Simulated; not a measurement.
# Optical response of NaF

Villiaumite (NaF) in the cubic space group Fm3̄m, with a = 4.620 Å. The program computed the response with LDA, for independent particles, on a mesh of 12 × 12 × 12 k-points with the bands interpolated in between, with Gaussian lines of 0.17 eV full width.

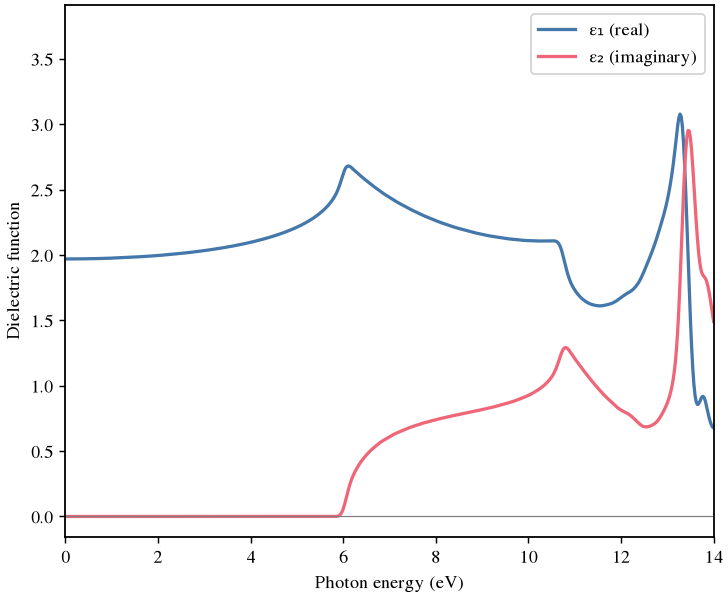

**What refractive index does the plot give for light well below the gap?** √1.97 = 1.40.

**At which photon energy is ε₂ largest?** At 13.4 eV.

No excitons are included, and in a crystal with so wide a gap they dominate the measured onset. Local fields are left out too. LDA as a rule gives too small a gap, so direct absorption probably starts at a higher energy in the real crystal.

Measured cost: 2.8 s on 4 threads of Intel Xeon Platinum 8375C at 2.90GHz (Ice Lake), shared host (SCF, optical response and bands, LDA, NaF, 2 atoms, k-mesh 8×8×8, cutoff 420 eV, dense mesh 12×12×12).
